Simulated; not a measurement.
# Charge state +2 of Rh_Zn in ZnO (P6_3mc)

How does the lattice of ZnO (P6_3mc) respond to Rh_Zn at charge +2, and which states lie at the filling edge? The model is a cell of 72 host atoms with 1 Zn taken out and 1 Rh put in.

Method: plane-wave PAW DFT, r2SCAN; relaxation and single points of a defect supercell at fixed charge in a uniform background.

## 1. The starting structure

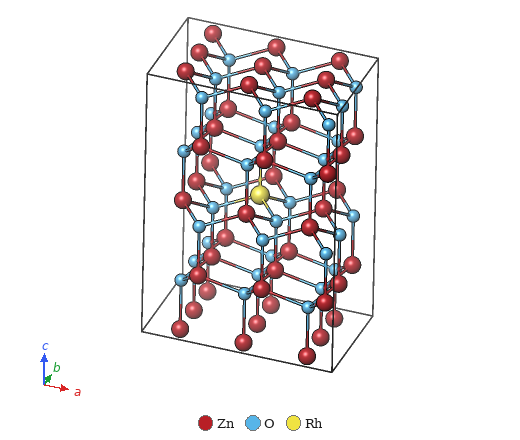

The starting structure, seen slightly off an axis (zinc red, oxygen blue, rhodium yellow). Some periodic images of atoms are drawn too.

The cell holds 72 atoms: 35 Zn, 36 O and 1 Rh. Cell: a = 9.705 Å, b = 9.705 Å, c = 10.424 Å, α = 90.0°, β = 90.0°, γ = 120.0°. It derives from ZnO (space group P6_3mc). Nearest the centre at fractional (0.444, 0.556, 0.500): Rh38 at 0.00 Å, O11 at 1.97 Å, O43 at 1.97 Å, O35 at 1.97 Å, O40 at 1.98 Å, Zn13 at 3.21 Å, Zn9 at 3.21 Å, Zn41 at 3.21 Å. The cell carries charge +2.

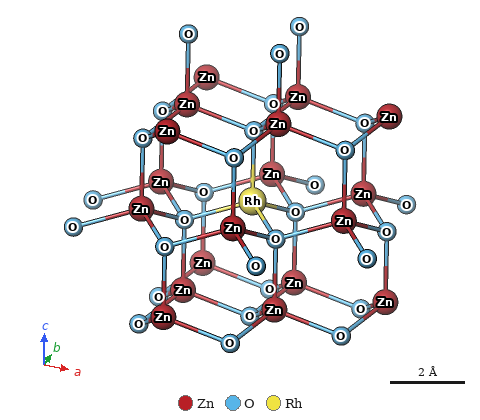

The atoms within 5 Å of the centre.

The host's dielectric constants go in as inputs: (5.30, 5.30, 5.34) for the electrons alone, (10.11, 10.11, 10.97) with the ions, computed on the host (DFPT, PBEsol, on the r2SCAN cell), and a cell off the functional's own equilibrium shifts the ionic part.

The cell's shortest repeat is 9.7 Å.

The run is spin-polarised, with the moment locked to 1 μB.

## 2. Relaxation, r2SCAN

Random displacements of about 0.05 Å break the site symmetry at the start, so that the relaxation can reach a distorted minimum if there is one. Forces are taken at one point at (¼, ¼, ¼). The cell holds 2 electrons fewer than the neutral one, with a uniform background that keeps it neutral on the whole. The electron count is odd, so at least one spin is unpaired; this run locks the moment at 1 μB.

qp2_M1.relax/input.yaml reads:

```yaml
crystal:
  lattice:
    - [9.70468608, 0.0, 0.0]
    - [-4.85234304, 8.40450468, 0.0]
    - [0.0, 0.0, 10.4244165]
  atoms:
    - { symbol: Zn, position: [0.22222222, 0.11111111, 0.25020876] }
    - { symbol: Zn, position: [0.11111111, 0.22222222, 0.00020876] }
    - { symbol: O, position: [0.22222222, 0.11111111, 0.43994624] }
    - { symbol: O, position: [0.11111111, 0.22222222, 0.18994624] }
    - { symbol: Zn, position: [0.22222222, 0.11111111, 0.75020876] }
    - { symbol: Zn, position: [0.11111111, 0.22222222, 0.50020876] }
    - { symbol: O, position: [0.22222222, 0.11111111, 0.93994624] }
    - { symbol: O, position: [0.11111111, 0.22222222, 0.68994624] }
    - { symbol: Zn, position: [0.22222222, 0.44444444, 0.25020876] }
    - { symbol: Zn, position: [0.11111111, 0.55555556, 0.00020876] }
    - { symbol: O, position: [0.22222222, 0.44444444, 0.43994624] }
    - { symbol: O, position: [0.11111111, 0.55555556, 0.18994624] }
    - { symbol: Zn, position: [0.22222222, 0.44444444, 0.75020876] }
    - { symbol: Zn, position: [0.11111111, 0.55555556, 0.50020876] }
    - { symbol: O, position: [0.22222222, 0.44444444, 0.93994624] }
    - { symbol: O, position: [0.11111111, 0.55555556, 0.68994624] }
    - { symbol: Zn, position: [0.22222222, 0.77777778, 0.25020876] }
    - { symbol: Zn, position: [0.11111111, 0.88888889, 0.00020876] }
    - { symbol: O, position: [0.22222222, 0.77777778, 0.43994624] }
    - { symbol: O, position: [0.11111111, 0.88888889, 0.18994624] }
    - { symbol: Zn, position: [0.22222222, 0.77777778, 0.75020876] }
    - { symbol: Zn, position: [0.11111111, 0.88888889, 0.50020876] }
    - { symbol: O, position: [0.22222222, 0.77777778, 0.93994624] }
    - { symbol: O, position: [0.11111111, 0.88888889, 0.68994624] }
    - { symbol: Zn, position: [0.55555556, 0.11111111, 0.25020876] }
    - { symbol: Zn, position: [0.44444444, 0.22222222, 0.00020876] }
    - { symbol: O, position: [0.55555556, 0.11111111, 0.43994624] }
    - { symbol: O, position: [0.44444444, 0.22222222, 0.18994624] }
    - { symbol: Zn, position: [0.55555556, 0.11111111, 0.75020876] }
    - { symbol: Zn, position: [0.44444444, 0.22222222, 0.50020876] }
    - { symbol: O, position: [0.55555556, 0.11111111, 0.93994624] }
    - { symbol: O, position: [0.44444444, 0.22222222, 0.68994624] }
    - { symbol: Zn, position: [0.55555556, 0.44444444, 0.25020876] }
    - { symbol: Zn, position: [0.44444444, 0.55555556, 0.00020876] }
    - { symbol: O, position: [0.55555556, 0.44444444, 0.43994624] }
    - { symbol: O, position: [0.44444444, 0.55555556, 0.18994624] }
    - { symbol: Zn, position: [0.55555556, 0.44444444, 0.75020876] }
    - { symbol: Rh, position: [0.44444444, 0.55555556, 0.50020876], spin: 1.0 }
    - { symbol: O, position: [0.55555556, 0.44444444, 0.93994624] }
    - { symbol: O, position: [0.44444444, 0.55555556, 0.68994624] }
    - { symbol: Zn, position: [0.55555556, 0.77777778, 0.25020876] }
    - { symbol: Zn, position: [0.44444444, 0.88888889, 0.00020876] }
    - { symbol: O, position: [0.55555556, 0.77777778, 0.43994624] }
    - { symbol: O, position: [0.44444444, 0.88888889, 0.18994624] }
    - { symbol: Zn, position: [0.55555556, 0.77777778, 0.75020876] }
    - { symbol: Zn, position: [0.44444444, 0.88888889, 0.50020876] }
    - { symbol: O, position: [0.55555556, 0.77777778, 0.93994624] }
    - { symbol: O, position: [0.44444444, 0.88888889, 0.68994624] }
    - { symbol: Zn, position: [0.88888889, 0.11111111, 0.25020876] }
    - { symbol: Zn, position: [0.77777778, 0.22222222, 0.00020876] }
    - { symbol: O, position: [0.88888889, 0.11111111, 0.43994624] }
    - { symbol: O, position: [0.77777778, 0.22222222, 0.18994624] }
    - { symbol: Zn, position: [0.88888889, 0.11111111, 0.75020876] }
    - { symbol: Zn, position: [0.77777778, 0.22222222, 0.50020876] }
    - { symbol: O, position: [0.88888889, 0.11111111, 0.93994624] }
    - { symbol: O, position: [0.77777778, 0.22222222, 0.68994624] }
    - { symbol: Zn, position: [0.88888889, 0.44444444, 0.25020876] }
    - { symbol: Zn, position: [0.77777778, 0.55555556, 0.00020876] }
    - { symbol: O, position: [0.88888889, 0.44444444, 0.43994624] }
    - { symbol: O, position: [0.77777778, 0.55555556, 0.18994624] }
    - { symbol: Zn, position: [0.88888889, 0.44444444, 0.75020876] }
    - { symbol: Zn, position: [0.77777778, 0.55555556, 0.50020876] }
    - { symbol: O, position: [0.88888889, 0.44444444, 0.93994624] }
    - { symbol: O, position: [0.77777778, 0.55555556, 0.68994624] }
    - { symbol: Zn, position: [0.88888889, 0.77777778, 0.25020876] }
    - { symbol: Zn, position: [0.77777778, 0.88888889, 0.00020876] }
    - { symbol: O, position: [0.88888889, 0.77777778, 0.43994624] }
    - { symbol: O, position: [0.77777778, 0.88888889, 0.18994624] }
    - { symbol: Zn, position: [0.88888889, 0.77777778, 0.75020876] }
    - { symbol: Zn, position: [0.77777778, 0.88888889, 0.50020876] }
    - { symbol: O, position: [0.88888889, 0.77777778, 0.93994624] }
    - { symbol: O, position: [0.77777778, 0.88888889, 0.68994624] }
  host:
    repeats: [3, 3, 2]
    atoms:
      - { symbol: Zn, position: [0.66666667, 0.33333333, 0.50041751] }
      - { symbol: Zn, position: [0.33333333, 0.66666667, 0.00041751] }
      - { symbol: O, position: [0.66666667, 0.33333333, 0.87989249] }
      - { symbol: O, position: [0.33333333, 0.66666667, 0.37989249] }
total_charge: 2
basis:
  ecutwfc: 500
  xc_grid: 2
hamiltonian:
  xc: r2scan
  pseudopotentials: { kind: paw, paw: { folder: soft_1 } }
kpoints:
  mp_grid: { grid: [1, 1, 1], shift: [0.25, 0.25, 0.25] }
magnetization:
  spin_polarized: true
  initial_magnetization: 1
  spin_locking: { lock_magnetization: hard }
scf:
  occupations: { method: fixed }
  max_iter: 100
output:
  forces: true
  charged_corrections:
    epsilon: [5.3, 5.3, 5.34]
    static_epsilon: [10.11, 10.11, 10.97]
    defect_position: [0.444444, 0.555556, 0.500209]
relax:
  f_tol: 0.02
  max_steps: 80
  random_displacement: { amplitude: 0.05, seed: 9510 }
checkpoint:
  write: "../qp2_M1.relax.run"
  compress: false
  write_wavefunctions: true
  write_every: 100000
```

On the command line:

```console
$ dft run input.yaml --threads 32 --pin off --max-ram 56524MiB --backend cuda --events-out ev --progress --plain --runs-dir out --max-vram 78GiB
```

The program printed:

```text
Warning: This run holds its total moment fixed (magnetization.spin_locking.lock_magnetization: hard) and mixes its density by anderson or broyden (scf.mixing.algorithm, typed or taken by auto). Slabs  [...]
Engine: dft, aarch64-unknown-linux-gnu
[...]
Pseudopotential: Zn, paw, valence charge 12, recommended cutoff 500 eV (meta_gga), soft_1/Zn.paw
Pseudopotential: O, paw, valence charge 6, recommended cutoff 500 eV (meta_gga), soft_1/O.paw
Pseudopotential: Rh, paw, valence charge 17, recommended cutoff 500 eV (meta_gga), soft_1/Rh.paw
Functional definition: r2SCAN
[...]
Crystal: 72 atoms, lattice volume = 850.248 Å³
Basis set: ecut = 500 eV, 21561 PW (Γ), exchange–correlation on 144×144×160 points (8 copies of the dense FFT grid, shifted against one another)
Bands: 398, of which v1, the nominal top of the filled ones, is band 326 counted from 1 (325 counted from 0)
[...]
spin=Collinear: Resta preconditioning applied to the charge; magnetization (m = ρ↑ − ρ↓) channel mixes plain (no charge-response kernel on spin).
SCF iter   2: F=—  HF=-143325.092567 eV  |F-HF|=—  |Δ(HF+E_count)|=    3.71e1  Δρ=4.71e-2 (↑4.71e-2 ↓4.34e-2)  dr2=5.97e1  dr2_τ=3.25e0  dr2_m=2.59e-1  M=1.000 μB ∫|m|=1.118 μB  β_m=1.20  ethr=3.10e-3 [...]
[...]
SCF 1 converged in 19 iterations: F = -143317.391740 eV  dr2 = 8.11e-7
[...]
SCF 4 converged in 9 iterations: F = -143318.891756 eV  dr2 = 3.76e-5
[...]
SCF 7 converged in 8 iterations: F = -143318.997780 eV  dr2 = 3.83e-7
[...]
SCF 13 converged in 10 iterations: F = -143318.989142 eV  dr2 = 4.35e-6
[...]
SCF 28 converged in 11 iterations: F = -143319.358565 eV  dr2 = 3.67e-7
[...]
SCF 31 converged in 8 iterations: F = -143319.369827 eV  dr2 = 2.16e-7
[...]
```

Elapsed: 36 s, on 1 × NVIDIA GB200 with 32 threads of Arm Neoverse V2, shared host; peak memory 2.4 GiB; 2.3 min of CPU time.

Step by step (22 of 32):

| step | energy less that of the first step (eV) | largest force component (eV/Å) |
| --- | --- | --- |
| 1 | 0.0000 | 1.3309 |
| 2 | -0.8530 | 0.9091 |
| 4 | -1.5000 | 0.6215 |
| 5 | -1.5709 | 0.4414 |
| 7 | -1.6060 | 0.0685 |
| 8 | -1.6075 | 0.0604 |
| 10 | -1.6103 | 0.0854 |
| 11 | -1.6125 | 0.1003 |
| 13 | -1.5974 | 0.7101 |
| 14 | -1.6463 | 0.2287 |
| 16 | -1.6661 | 0.2980 |
| 17 | -1.6997 | 0.0516 |
| 19 | -1.7189 | 0.1820 |
| 20 | -1.7279 | 0.0850 |
| 22 | -1.7399 | 0.1191 |
| 23 | -1.7484 | 0.3814 |
| 25 | -1.8064 | 0.3769 |
| 26 | -1.8753 | 0.3711 |
| 28 | -1.9668 | 0.1626 |
| 29 | -1.9755 | 0.1244 |
| 31 | -1.9781 | 0.0184 |
| 32 | -1.9781 | 0.0183 |

Relaxation steps 13, 16, 24 were tried and not accepted.

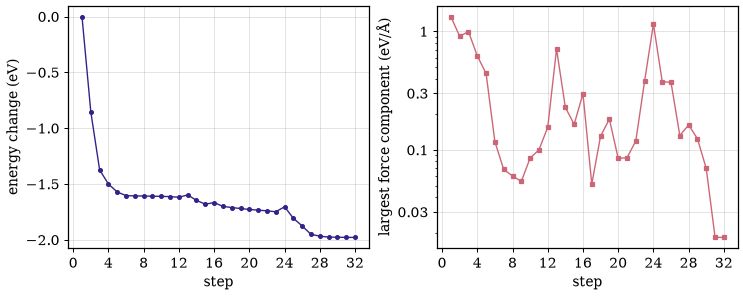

Energy and largest force along the relaxation.

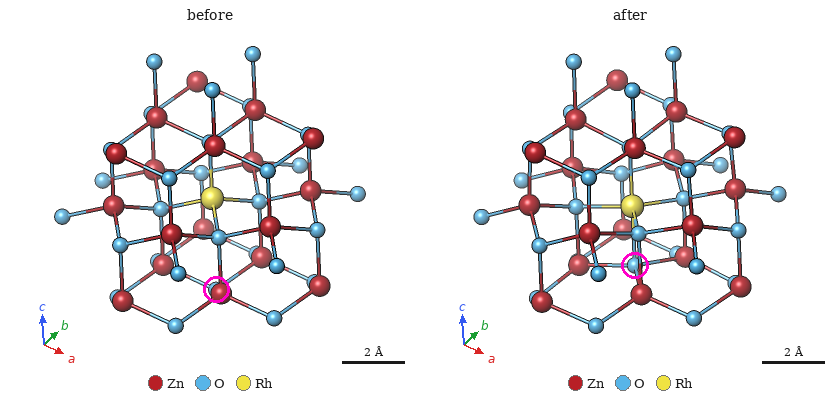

Before and after: the atoms that start within 5 Å of the centre. O36, which moves most, is ringed if it is among them.

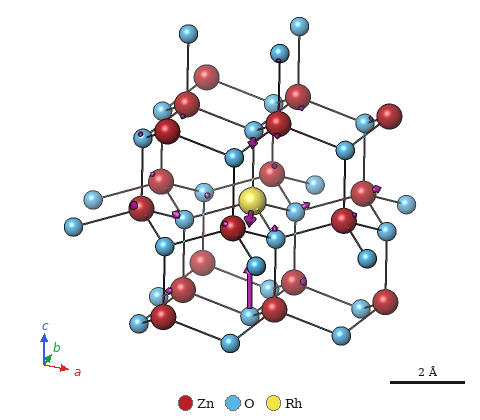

Displacements in the relaxation from the typed sites near the centre, exaggerated, the mean shift taken out; the longest in the cell stands for 0.84 Å.

The atoms that moved most (Å, from the sites as typed, ahead of the random displacement, the mean shift of all atoms taken out):

| atom | dx | dy | dz | length |
| --- | --- | --- | --- | --- |
| O36 | -0.058 | 0.032 | 0.834 | 0.837 |
| Zn34 | -0.021 | 0.012 | -0.372 | 0.373 |
| Rh38 | -0.080 | 0.045 | -0.326 | 0.339 |
| O40 | -0.037 | 0.022 | -0.220 | 0.224 |
| O11 | -0.049 | -0.139 | 0.094 | 0.174 |
| O43 | 0.096 | 0.112 | 0.093 | 0.174 |
| Zn6 | 0.010 | -0.157 | 0.067 | 0.171 |
| Zn70 | 0.140 | 0.069 | 0.067 | 0.170 |

The largest force component ends at 0.0183 eV/Å, within the tolerance of 0.02 eV/Å. The energy fell by 1.98 eV, counted from the randomly displaced start.

Neighbours of Rh38 at the end:

| atom | distance (Å) |
| --- | --- |
| O35 | 1.924 |
| O11 | 1.953 |
| O43 | 1.953 |
| O36 | 2.074 |
| O40 | 2.085 |
| Zn41 | 3.013 |
| Zn9 | 3.014 |
| Zn33 | 3.039 |

## 3. Single point on the relaxed structure

The relaxed structure is kept and the sampling changed to a 2×2×2 shifted mesh. This run also reports how far each state near the gap is spread, and the spin density at the nuclei.

The sampling is now a 2×2×2 shifted mesh.

qp2_M1.point/input.yaml reads:

```yaml
crystal:
  checkpoint: "../qp2_M1.relax.run"
  host: checkpoint
total_charge: 2
basis:
  ecutwfc: 500
  xc_grid: 2
hamiltonian:
  xc: r2scan
  pseudopotentials: { kind: paw, paw: { folder: soft_1 } }
kpoints:
  mp_grid: { grid: [2, 2, 2], shift: [0.5, 0.5, 0.5] }
magnetization:
  spin_polarized: true
  initial_magnetization: 1
  spin_locking: { lock_magnetization: hard }
scf:
  occupations: { method: fermi_dirac, width: 0.01 }
  max_iter: 100
output:
  forces: true
  eigenvalues: true
  charged_corrections:
    epsilon: [5.3, 5.3, 5.34]
    static_epsilon: [10.11, 10.11, 10.97]
    defect_position: [0.444444, 0.555556, 0.500209]
  eigenstates: { localisation: true }
  populations: true
  efg: {}
checkpoint:
  read: "../qp2_M1.relax.run"
  write: "../qp2_M1.point.run"
  compress: false
  write_wavefunctions: false
  write_every: 100000
```

The program printed:

```text
[...]
crystal.checkpoint: the structure is that of <dir>, a `relax` run, at its step 32: its result, under r2scan at a charge of 2 e; 72 atoms read, 1 with a starting moment; crystal.structure_sha256 for th [...]
Rh: output.efg is read without spin–orbit coupling, which moves field gradients at and beside such atoms by some per cent and up to a factor of two; PAW files take it under magnetization.noncollinear  [...]
[...]
Crystal: 72 atoms, lattice volume = 850.248 Å³
Basis set: ecut = 500 eV, 21561 PW (Γ), exchange–correlation on 144×144×160 points (8 copies of the dense FFT grid, shifted against one another)
Bands: 398, of which v1, the nominal top of the filled ones, is band 326 counted from 1 (325 counted from 0)
[...]
k-points: 4 of 8 (time reversal used)
[...]
SCF 1 converged in 10 iterations: F = -143318.878526 eV  dr2 = 4.41e-8
[...]
SCF converged after 10 iterations
[...]
--- Löwdin populations: 72 sites ---
[...]
spilling = 0.008788 (of n_electrons = 651.000000)
[...]
```

Elapsed: 8.5 s, on 1 × NVIDIA GB200 with 32 threads; peak memory 2.8 GiB.

Under r2SCAN at a 2×2×2 shifted mesh the largest force component on this structure is 0.04 eV/Å.

States next to the filling edge at the first k-point, on the run's own zero (eigenstates.tsv). The participation number counts the atoms that a state is spread over, of 72; bands count from 0.

| spin | band | energy (eV) | occupation | participation | largest share on | share |
| --- | --- | --- | --- | --- | --- | --- |
| down | 319 | 6.654 | 1.00 | 47.8 | Rh38 | 0.07 |
| down | 320 | 6.693 | 1.00 | 54.0 | O31 | 0.04 |
| down | 321 | 6.782 | 1.00 | 25.3 | Rh38 | 0.16 |
| down | 322 | 6.821 | 1.00 | 17.9 | Rh38 | 0.20 |
| down | 323 | 6.928 | 1.00 | 24.6 | Rh38 | 0.16 |
| down | 324 | 6.950 | 1.00 | 45.6 | Rh38 | 0.06 |
| down | 325 | 8.215 | 0.00 | 3.3 | Rh38 | 0.51 |
| down | 326 | 8.293 | 0.00 | 3.0 | Rh38 | 0.54 |
| down | 327 | 9.554 | 0.00 | 6.8 | Rh38 | 0.35 |
| down | 328 | 9.796 | 0.00 | 33.1 | Rh38 | 0.13 |
| down | 329 | 10.581 | 0.00 | 48.6 | Zn34 | 0.06 |
| up | 320 | 6.668 | 1.00 | 47.5 | Rh38 | 0.06 |
| up | 321 | 6.722 | 1.00 | 47.2 | Rh38 | 0.06 |
| up | 322 | 6.763 | 1.00 | 41.4 | Rh38 | 0.09 |
| up | 323 | 6.873 | 1.00 | 49.0 | Rh38 | 0.06 |
| up | 324 | 6.938 | 1.00 | 46.5 | O55 | 0.05 |
| up | 325 | 7.097 | 1.00 | 6.2 | Rh38 | 0.35 |
| up | 326 | 8.085 | 0.00 | 3.4 | Rh38 | 0.50 |
| up | 327 | 9.265 | 0.00 | 4.1 | Rh38 | 0.46 |
| up | 328 | 9.728 | 0.00 | 69.3 | Rh38 | 0.03 |
| up | 329 | 10.546 | 0.00 | 48.6 | Zn34 | 0.07 |
| up | 330 | 10.620 | 0.00 | 59.4 | O19 | 0.03 |

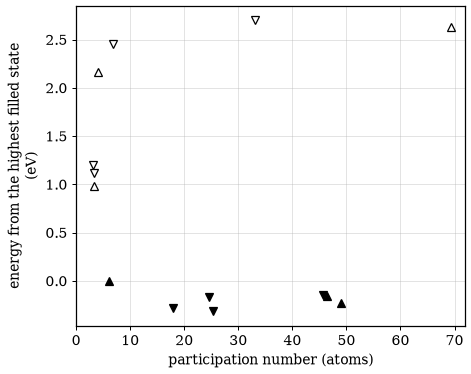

States next to the filling edge at the first k-point: energy against spread. Filled marks are occupied, open marks empty; triangles up and down are the spins.

Under r2SCAN at the first k-point of a 2×2×2 shifted mesh, the highest filled state is spin up, spread over 6 of 72 atoms, and the lowest empty one, 0.99 eV above it, is spin up, spread over 3 of 72 atoms.

The largest moments in the atoms' spheres: Rh38 0.47, O43 0.12, O11 0.12, O35 0.07, O51 0.02, O36 -0.01 μB.

Contact couplings A = (2/3) μ0 ge μB gN μN ρs / (2S h), for each element's most abundant magnetic isotope:

| atom | isotope | distance from the centre (Å) | contact spin density (e/Å³) | A (MHz) |
| --- | --- | --- | --- | --- |
| Rh38 | 103Rh | 0.34 | -2.30 | 48.3 |
| O43 | 17O | 2.05 | 0.432 | -38.8 |
| O11 | 17O | 2.05 | 0.432 | -38.8 |
| O35 | 17O | 1.89 | 0.128 | -11.5 |
| O51 | 17O | 4.98 | 0.111 | -10.0 |
| Zn62 | 67Zn | 3.29 | 0.0967 | 4.0 |
| Zn30 | 67Zn | 3.29 | 0.0961 | 4.0 |
| Zn70 | 67Zn | 3.37 | 0.0907 | 3.8 |
| Zn6 | 67Zn | 3.36 | 0.0903 | 3.7 |
| Zn41 | 67Zn | 3.30 | -0.0614 | -2.5 |

From the caveats of place-levels on the r2SCAN run of this state at a 2×2×2 shifted mesh, each cut to its opening words:

- charge +2 (1 μB): it parts from the run at its places by a charge that spreads by about 1.8 Å along one vector (1.5 Å or more is wide), by its potential at epsilon [5.3, 5.3, [...]
- charge +2 (1 μB): its alignment with the host at atomic sites is doubtful: the mean over the far sites moves by -0.1179 eV from their farther parts to their nearer, more than [...]
- charge +2 (1 μB): the far atoms show a dipole or second moment of the defect's charge, for which the correction takes or leaves out 0.102 eV: further moments aren't read, and [...]
- charge +2 (1 μB): its displacements don't fall off away from the defect: farther atoms stand 0.031 Å off the host's places
- charge +2 (1 μB): flagged: stability check not made

## 4. Results

```yaml
charge: +2
total_moment: 1.00 μB, locked in the input
energy_gained_in_the_first_finished_relaxation_of_this_state_as_set_up: 1.98 eV, from the randomly displaced start
largest_displacement_from_the_ideal_sites: 0.84 Å
neighbours_of_rh38: O 1.92, O 1.95, O 1.95, O 2.07, O 2.08, Zn 3.01, Zn 3.01, Zn 3.04 Å
correction_by_place_levels_image_charge_and_alignment_r2scan: 1.14 eV
move_of_rh38_off_its_site: 0.34 Å
highest_filled_state_at_the_first_k_point: spin up, spread over 6 of 72 atoms
lowest_empty_state_at_the_first_k_point: 0.99 eV above it, spin up, spread over 3 of 72 atoms
largest_moment_in_an_atom_s_sphere: 0.47 μB on Rh38
largest_contact_hyperfine_coupling: 48 MHz (103Rh, Rh38)
```

**Reading.** At charge +2 the cell relaxes by 1.98 eV from its start (a figure that depends in part on that start) in its first finished relaxation; after the last one (r2SCAN) atoms stand up to 0.84 Å from the ideal sites; at the first k-point the highest filled state is spread over 6 of 72 atoms and the lowest empty one lies 0.99 eV above it. place-levels (r2SCAN) holds charge +2 at 1 μB (lowest), 3 μB (0.56 eV over the lowest) and 5 μB (0.72 eV over the lowest), and puts (+2/+1) at 0.15 eV above the valence top, with a gap of 1.23 eV. The energy fell by 1.978 eV from the randomly displaced start; against the sites as typed, O36 ends farthest off, by 0.84 Å, once the mean shift is taken out. Against a neutral run at the same places, place-levels reads the difference in charge as wide (1.80 Å where it is widest against the cell, wide from 1.46 Å); the carrier so read can be that of either run. Keep in mind: r2SCAN makes the gap too small and tends to spread out bound carriers; spin–orbit coupling, which can matter with heavy atoms, is left out.

[Logs are printed without paths, hosts, clocks, repeated set-up lines and the standing remarks that a program may print on its own settings, such as how far it seeks lower states.]

[Hosts, paths, dates, database ids (printed as entryN), source tags and the programs' standing remarks are cut or masked in the printed files.]

[A defect's name tells the site on which it was built; relaxed atoms can leave that site.]

[For some hosts the program warned that the k-mesh of the response run may be too coarse for force constants and the static dielectric constant; such warnings are not shown here.]
